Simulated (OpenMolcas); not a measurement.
**Ag⁵⁺ among point charges: CASSCF and CASPT2 levels and susceptibility**

How does a field of 6 point charges split the states of Ag⁵⁺, and what χT follows?

Method: state-averaged CASSCF and CASPT2, spin-orbit coupling by RASSI with atomic mean-field integrals. Code: OpenMolcas 26.06.

### Step 1. The atom as given

```
Species                           : Ag⁵⁺ (silver, Z = 47, 42 electrons)
Basis                             : ANO-RCC-VDZP [6s5p3d1f], 43 functions
Scalar Hamiltonian                : DKH2, point nucleus
Inactive shells                   : 1s 2s 2p 3s 3p 3d 4s 4p
Active space                      : 6 electrons in 5 orbitals (4d)
Some configurations of this space : 4d6
Orbitals                          : optimised for each spin and parity, averaged over all roots
```

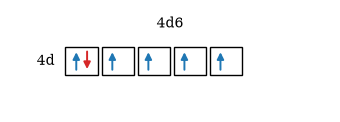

The shells outside the core, filled by Hund's rule for the drawing.

The ion sits among 6 point charges of -1.7 e arranged as an octahedron (Oh), 2.06 Å from the ion.

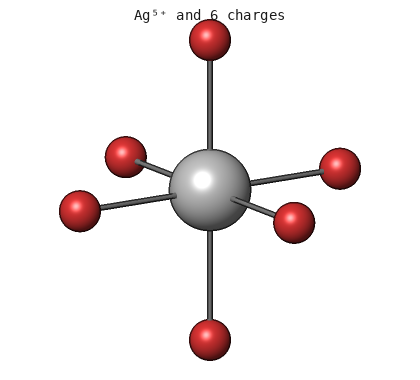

The ion and the point charges (red).

Each step is its own input file, run in one work folder so that later steps find the files of earlier ones. Labels, J, g values, rates, χT and fits are worked out afterwards by a script from the matrices that RASSI stores. The input lists half of the charges; inversion (Group=XYZ) makes the rest.

### Step 2. GATEWAY and SEWARD: basis and integrals

a.inp

```
&GATEWAY
Coord
1

Ag 0.0 0.0 0.0
Basis=ANO-RCC-VDZP
Group=XYZ
NoMove
AngMom=0.0 0.0 0.0
AMFI
XField
3 Angstrom 0
2.060000 0.000000 0.000000 -1.700000
0.000000 2.060000 0.000000 -1.700000
0.000000 0.000000 2.060000 -1.700000
&SEWARD
```

Output:

```text
Basis set label: AG.ANO-RCC...6S5P3D1F.

      Electronic valence basis set:
      ------------------
      Associated Effective Charge  47.000000 au
      Associated Actual Charge     47.000000 au
      Nuclear Model: Point charge

      Shell  nPrim  nBasis  Cartesian Spherical Contaminant
         s      21       6        X
         p      18       5        X
         d      13       3                 X
         f       6       1                 X
                  Relativistic Douglas-Kroll-Hess integrals:
                    - DKH order of Hamiltonian: 2
                    - DKH order of Properties : 0
                  Atomic mean-field integrals
```

### Step 3. CASSCF: quintets of even parity, 5 roots

a.inp

```
&RASSCF
FileOrb=start.orb
Symmetry=1
Spin=5
nActEl=6 0 0
Inactive=9 9
Ras2=5 0
CIRoot=5 5 1
SDav=5
CIMx=300
Iter=120 100
PrWF=0.3
OrbListing=Nothing
MaxOrb=0
>>> COPY $Project.JobIph JOB001
```

start.orb holds the contracted functions of the basis, ordered by shell, or the orbitals of the step before.

Output (excerpt; [...] marks lines left out):

```text
[...]
      Number of active orbitals                  5
[...]
      Spin quantum number                      2.0
[...]
      Active orbitals                            5   0
[...]
      Number of CSFs                             5
      Number of root(s) required                 5
[...]
      Convergence after  7 iterations
[...]
      Natural orbitals and occupation numbers for root  1
      sym 1:   1.000000   2.000000   1.000000   1.000000   1.000000
      Natural orbitals and occupation numbers for root  2
      sym 1:   2.000000   1.000000   1.000000   1.000000   1.000000
      Natural orbitals and occupation numbers for root  3
      sym 1:   1.000000   1.000000   1.000000   2.000000   1.000000
::    RASSCF root number  1 Total energy:  -5318.57004087
::    RASSCF root number  2 Total energy:  -5318.57004087
::    RASSCF root number  3 Total energy:  -5318.57004087
::    RASSCF root number  4 Total energy:  -5318.55367996
::    RASSCF root number  5 Total energy:  -5318.55367996
```

### Step 4. CASSCF: triplets of even parity, 45 roots

a.inp

```
&RASSCF
FileOrb=start.orb
Symmetry=1
Spin=3
nActEl=6 0 0
Inactive=9 9
Ras2=5 0
CIRoot=45 45 1
SDav=45
CIMx=300
Iter=120 100
PrWF=0.3
OrbListing=Nothing
MaxOrb=0
>>> COPY $Project.JobIph JOB002
```

Output (excerpt; [...] marks lines left out):

```text
[...]
      Number of active orbitals                  5
[...]
      Spin quantum number                      1.0
[...]
      Active orbitals                            5   0
[...]
      Number of CSFs                            45
      Number of root(s) required                45
[...]
      Convergence after  7 iterations
[...]
      Natural orbitals and occupation numbers for root  1
      sym 1:   1.799384   1.695365   0.919007   1.225456   0.360788
      Natural orbitals and occupation numbers for root  2
      sym 1:   1.246226   1.800767   1.673861   0.388779   0.890368
      Natural orbitals and occupation numbers for root  3
      sym 1:   1.801917   1.627893   0.834777   1.293478   0.441935
::    RASSCF root number  1 Total energy:  -5318.47330380
::    RASSCF root number  2 Total energy:  -5318.47330380
::    RASSCF root number  3 Total energy:  -5318.47330380
[...]
::    RASSCF root number 27 Total energy:  -5318.42544212
::    RASSCF root number 28 Total energy:  -5318.42263641
::    RASSCF root number 29 Total energy:  -5318.42263641
::    RASSCF root number 30 Total energy:  -5318.42263641
```

### Step 5. CASSCF: singlets of even parity, 50 roots

a.inp

```
&RASSCF
FileOrb=start.orb
Symmetry=1
Spin=1
nActEl=6 0 0
Inactive=9 9
Ras2=5 0
CIRoot=50 50 1
SDav=50
CIMx=300
Iter=120 100
PrWF=0.3
OrbListing=Nothing
MaxOrb=0
>>> COPY $Project.JobIph JOB003
```

Output (excerpt; [...] marks lines left out):

```text
[...]
      Number of active orbitals                  5
[...]
      Spin quantum number                      0.0
[...]
      Active orbitals                            5   0
[...]
      Number of CSFs                            50
      Number of root(s) required                50
[...]
      Convergence after  7 iterations
[...]
      Natural orbitals and occupation numbers for root  1
      sym 1:   1.888942   1.888942   1.888942   0.166588   0.166588
      Natural orbitals and occupation numbers for root  2
      sym 1:   1.666864   1.922833   1.254913   0.765665   0.389726
      Natural orbitals and occupation numbers for root  3
      sym 1:   1.055708   1.922313   1.866582   0.206547   0.948850
::    RASSCF root number  1 Total energy:  -5318.43422396
::    RASSCF root number  2 Total energy:  -5318.42449483
::    RASSCF root number  3 Total energy:  -5318.42449483
[...]
::    RASSCF root number 27 Total energy:  -5318.35155488
::    RASSCF root number 28 Total energy:  -5318.35155488
::    RASSCF root number 29 Total energy:  -5318.33474182
::    RASSCF root number 30 Total energy:  -5318.33117508
```

### Step 6. State interaction with spin-orbit coupling

a.inp

```
&RASSI
NrOfJobIphs=3 5 45 50
1 2 3 4 5
1 2 3 4 5 6 7 8 9 10 11 12 13 14 15 16 17 18 19 20 21 22 23 24 25 26 27
28 29 30 31 32 33 34 35 36 37 38 39 40 41 42 43 44 45
1 2 3 4 5 6 7 8 9 10 11 12 13 14 15 16 17 18 19 20 21 22 23 24 25 26 27
28 29 30 31 32 33 34 35 36 37 38 39 40 41 42 43 44 45 46 47 48 49 50
IphNames
JOB001
JOB002
JOB003
EJob
SpinOrbit
DIPRint=1.0
SOCoupling=1000.0
Subsets=2
Property=9
'ANGMOM' 1 'ANGMOM' 2 'ANGMOM' 3 'MLTPL  1' 1 'MLTPL  1' 2 'MLTPL  1' 3
'AMFI' 1 'AMFI' 2 'AMFI' 3
SOProperty=3
'ANGMOM' 1 'ANGMOM' 2 'ANGMOM' 3
```

Output:

```text
SPIN-FREE ENERGIES:
  (Shifted by EMIN (a.u.) =      -5318.5700408671)

 SF State       Relative EMIN(au)   Rel lowest level(eV)    D:o, cm**(-1)      L_eff

     1             0.0000000000        0.0000000000              0.0000         2.0
     2             0.0000000000        0.0000000000              0.0000         2.0
     3             0.0000000000        0.0000000000              0.0000         2.0
     4             0.0163609047        0.4452028965           3590.8035         2.0
     5             0.0163609047        0.4452028965           3590.8035         2.0
     6             0.0967370713        2.6323498108          21231.3331         4.5
     7             0.0967370713        2.6323498108          21231.3331         4.5
     8             0.0967370713        2.6323498108          21231.3331         4.5
     9             0.1028432758        2.7985081001          22571.4900         4.8
    10             0.1028432758        2.7985081001          22571.4900         4.8
    11             0.1028432758        2.7985081001          22571.4900         4.8
    12             0.1089642415        2.9650680618          23914.8867         4.5
    13             0.1089642415        2.9650680618          23914.8867         4.5
    14             0.1089642415        2.9650680618          23914.8867         4.5
    15             0.1144990724        3.1156784841          25129.6417         4.9
    16             0.1144990724        3.1156784841          25129.6417         4.9
    17             0.1211928388        3.2978251455          26598.7536         2.7
    18             0.1211928388        3.2978251455          26598.7536         2.7
    19             0.1211928388        3.2978251455          26598.7536         2.7
    20             0.1227973251        3.3414854444          26950.8977         3.8
    21             0.1227973251        3.3414854444          26950.8977         3.8
    22             0.1227973251        3.3414854444          26950.8977         3.8
    23             0.1304487859        3.5496922974          28630.1992         3.9
    24             0.1304487859        3.5496922974          28630.1992         3.9
    25             0.1304487859        3.5496922974          28630.1992         3.9
    26             0.1311350531        3.5683665810          28780.8174         3.0
    27             0.1322490243        3.5986792818          29025.3059         3.5
    28             0.1322490243        3.5986792818          29025.3059         3.5
    29             0.1322490243        3.5986792818          29025.3059         3.5
    51             0.1358169059        3.6957662864          29808.3654         5.2
    31             0.1374073850        3.7390454276          30157.4352         4.1
    30             0.1374073850        3.7390454276          30157.4352         4.1
    32             0.1445987440        3.9347322726          31735.7560         4.0
    52             0.1455460368        3.9605094241          31943.6628         5.5
    53             0.1455460368        3.9605094241          31943.6628         5.5
    54             0.1455460368        3.9605094241          31943.6628         5.5
    33             0.1474044539        4.0110795281          32351.5382         3.6
    34             0.1474044539        4.0110795281          32351.5382         3.6
    35             0.1474044539        4.0110795281          32351.5382         3.6
    55             0.1547299990        4.2104177678          33959.3095         5.9
Eigenvalues of complex Hamiltonian:
   -----------------------------------
  (Shifted by EMIN (a.u.) =      -5318.5700408671)

 SO State       Relative EMIN(au)   Rel lowest level(eV)    D:o, cm**(-1)     J-value

     1            -0.0127619634        0.0000000000              0.0000         3.0
     2            -0.0127619634        0.0000000000              0.0000         3.2
     3            -0.0127619634        0.0000000000              0.0000         3.2
     4            -0.0104878189        0.0618826235            499.1170         3.3
     5            -0.0104878189        0.0618826235            499.1170         2.7
     6            -0.0096493252        0.0846991990            683.1451         3.5
     7            -0.0096493252        0.0846991990            683.1451         1.7
     8            -0.0096493252        0.0846991990            683.1451         3.5
     9            -0.0078512469        0.1336274032           1077.7777         3.0
    10            -0.0005997650        0.3309502778           2669.2940         2.1
    11            -0.0005997650        0.3309502778           2669.2940         2.0
    12            -0.0005997650        0.3309502778           2669.2940         2.8
    13             0.0013623238        0.3843414333           3099.9227         2.1
    14             0.0013623238        0.3843414333           3099.9227         1.9
    15             0.0013623238        0.3843414333           3099.9227         2.1
    16             0.0141662664        0.7327544604           5910.0633         2.4
    17             0.0154483623        0.7676420670           6191.4508         1.8
    18             0.0154483623        0.7676420670           6191.4508         2.1
    19             0.0154483623        0.7676420670           6191.4508         2.1
    20             0.0163988772        0.7935068947           6400.0647         1.4
    21             0.0163988772        0.7935068947           6400.0647         2.1
    22             0.0187208659        0.8566914266           6909.6823         1.2
    23             0.0187208659        0.8566914266           6909.6823         1.2
    24             0.0187208659        0.8566914266           6909.6823         1.2
    25             0.0203111227        0.8999645189           7258.7034         0.7
    26             0.0843422840        2.6423411818          21311.9189         3.4
    27             0.0862654869        2.6946741971          21734.0131         3.5
    28             0.0862654869        2.6946741971          21734.0131         3.9
    29             0.0886500393        2.7595611755          22257.3619         4.3
    30             0.0886500393        2.7595611755          22257.3619         2.7
    31             0.0886500393        2.7595611755          22257.3619         4.3
    32             0.0900120974        2.7966246643          22556.2991         3.9
    33             0.0900120974        2.7966246643          22556.2991         2.6
    34             0.0900120974        2.7966246643          22556.2991         3.9
    35             0.0957152891        2.9518164159          23808.0050         4.7
    36             0.0964047854        2.9705785650          23959.3319         3.8
    37             0.0964047854        2.9705785650          23959.3319         3.7
    38             0.0964047854        2.9705785650          23959.3319         3.7
    39             0.0969262202        2.9847675303          24073.7737         4.4
    40             0.0969262202        2.9847675303          24073.7737         4.4
    41             0.0969262202        2.9847675303          24073.7737         3.9
Weights of the five most important spin-orbit-free states for each spin-orbit state.

 SO State  Total energy (au)           Spin-free states, spin, and weights
 -------------------------------------------------------------------------------------------------------
    1        -0.012762       3 2.0  0.3201    2 2.0  0.3176    1 2.0  0.2880    4 2.0  0.0353    5 2.0  0.0140
    2        -0.012762       2 2.0  0.3222    1 2.0  0.3085    3 2.0  0.2951    5 2.0  0.0277    4 2.0  0.0216
    3        -0.012762       1 2.0  0.3293    3 2.0  0.3105    2 2.0  0.2859    5 2.0  0.0322    4 2.0  0.0171
    4        -0.010488       3 2.0  0.4193    1 2.0  0.2907    2 2.0  0.1157    5 2.0  0.0721    4 2.0  0.0721
    5        -0.010488       2 2.0  0.4348    1 2.0  0.2598    3 2.0  0.1311    5 2.0  0.0721    4 2.0  0.0721
    6        -0.009649       3 2.0  0.7324    5 2.0  0.1305    4 2.0  0.0446    1 2.0  0.0392    2 2.0  0.0235
    7        -0.009649       2 2.0  0.5996    1 2.0  0.1762    4 2.0  0.1719    3 2.0  0.0193    5 2.0  0.0033
    8        -0.009649       1 2.0  0.5797    2 2.0  0.1721    5 2.0  0.1289    4 2.0  0.0462    3 2.0  0.0434
    9        -0.007851       2 2.0  0.2250    1 2.0  0.2250    3 2.0  0.2250    4 2.0  0.1451    5 2.0  0.1451
   10        -0.000600       2 2.0  0.4498    1 2.0  0.2461    3 2.0  0.2207    5 2.0  0.0462    4 2.0  0.0204
   11        -0.000600       2 2.0  0.3545    1 2.0  0.2920    3 2.0  0.2701    5 2.0  0.0491    4 2.0  0.0174
   12        -0.000600       3 2.0  0.4258    1 2.0  0.3785    2 2.0  0.1123    4 2.0  0.0620    5 2.0  0.0045
```

These steps: 21 s of run time, 1 thread, shared host.

Spin-free states, with their symmetry labels:

```
state  degeneracy  E (cm-1)  free-ion L (%)
  5T2           3         0         D (100)
   5E           2      3591         D (100)
  3T1           3     21231          H (76)
  3T2           3     22571          H (88)
  3T1           3     23915          H (69)
   3E           2     25130          H (93)
  3T1           3     26599          P (67)
  3T2           3     26951          G (59)
  3T1           3     28630          F (45)
  3A2           1     28781         F (100)
  3T2           3     29025          F (57)
  1A1           1     29808          I (56)
   3E           2     30157          G (91)
  3A1           1     31736         G (100)
  1T1           3     31944          I (74)
  3T1           3     32352          G (62)
  1T2           3     33959          I (97)
   1E           2     35799          G (56)
  1A1           1     36508          G (48)
  1A2           1     36713          I (99)
  1T2           3     36893          I (87)
  3T2           3     36905          D (97)
  1T1           3     37507          G (73)
   3E           2     38826          D (98)
```

With spin-orbit coupling:

```
E (cm-1)  Degeneracy  Label  2S+1
     0.0           3     T2     5
   499.1           2      E     5
   683.1           3     T1     5
    1078           1     A1     5
    2669           3     T1     5
    3100           3     T2     5
    5910           1     A2     5
    6191           3     T2     5
    6400           2      E     5
    6910           3     T1     5
    7259           1     A1     5
   21312           1     A1     3
   21734           2      E     3
   22257           3     T2     3
   22556           3     T1     3
   23808           1     A2     3
   23959           3     T1     3
   24074           3     T2     3
   24203           2      E     3
   24787           2      E     3
   25368           3     T2     3
   25414           3     T1     3
   25953           3     T1     3
   25966           3     T2     3
```

The table of states holds 24 of 43 computed; the rest, higher up, is left out.

Powder χT (cm³ K/mol): 3.56 at 2 K, 3.57 at 5 K, 3.60 at 10 K, 3.64 at 20 K, 3.78 at 50 K, 4.01 at 100 K, 4.23 at 150 K, 4.42 at 200 K, 4.58 at 250 K, 4.71 at 300 K.

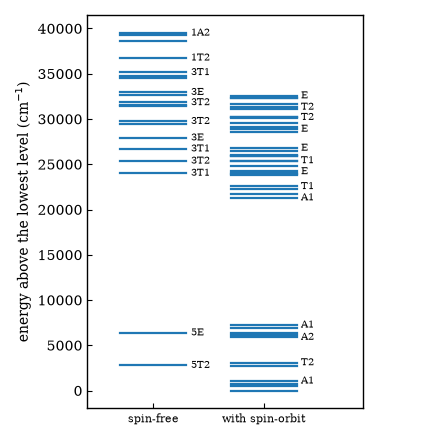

The states in the field without (left) and with (right) spin-orbit coupling.

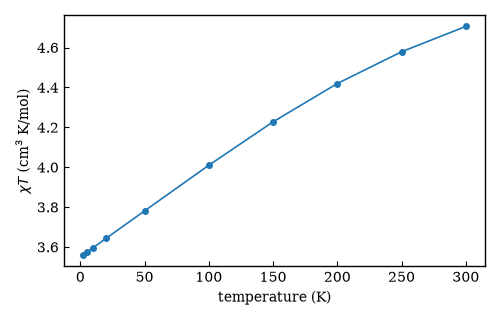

χT against temperature.

Orbitals of the lowest block (energies include the constant potential of the surroundings):

| shell | space | energy (hartree) | mean occupation | ⟨r²⟩ (bohr²) |
| --- | --- | --- | --- | --- |
| 1s | inactive | -942.1895 | 2.000 | 0.00127 |
| 2s | inactive | -142.1008 | 2.000 | 0.0213 |
| 2p | inactive | -127.3248 | 6.000 | 0.0169 |
| 3s | inactive | -27.5921 | 2.000 | 0.154 |
| 3p | inactive | -22.6011 | 6.000 | 0.155 |
| 3d | inactive | -14.7026 | 10.000 | 0.141 |
| 4s | inactive | -4.3846 | 2.000 | 0.940 |
| 4p | inactive | -2.7977 | 6.000 | 1.07 |
| 4d | RAS2 |  | 6.000 | 1.58 |

(Part 1 of 2 ends here.)

Of two timed runs behind this, the shorter needed 5 s of wall time and the longer 21 s, on one thread (processor not recorded).
